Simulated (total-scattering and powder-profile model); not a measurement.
# Small-angle scattering by a nanoparticle of In₅S₅Br

A sphere 2.4 nm across, with 303 atoms, was cut from crystalline In₅S₅Br, and its scattering of X-rays was summed over all pairs of atoms. It lies in vacuum.

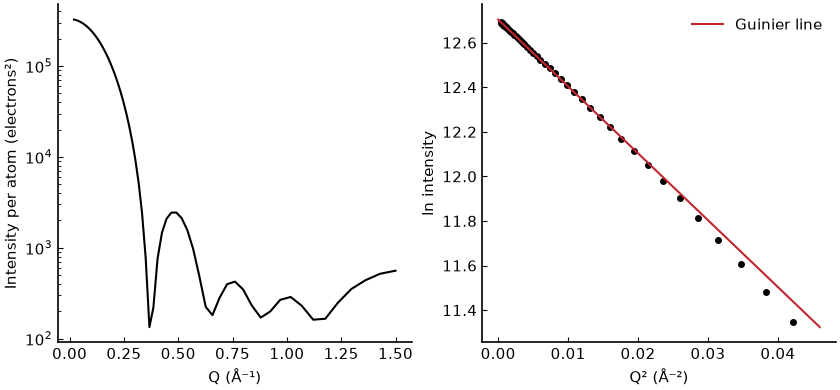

At small Q the intensity follows exp(−Q²R_g²/3). The slope of ln I against Q² is −30.0 Å², so R_g = √(3 × 30.0) = 9.5 Å; the atoms' positions give 9.3 Å. For a smooth sphere R_g = √(3/5) R, 9.3 Å for the radius of 12 Å. The first minimum, at 0.37 Å⁻¹, tells the size too: a sphere has it where QR = 4.49, so R = 12.1 Å.

Unless a measurement is named, the values are calculated.
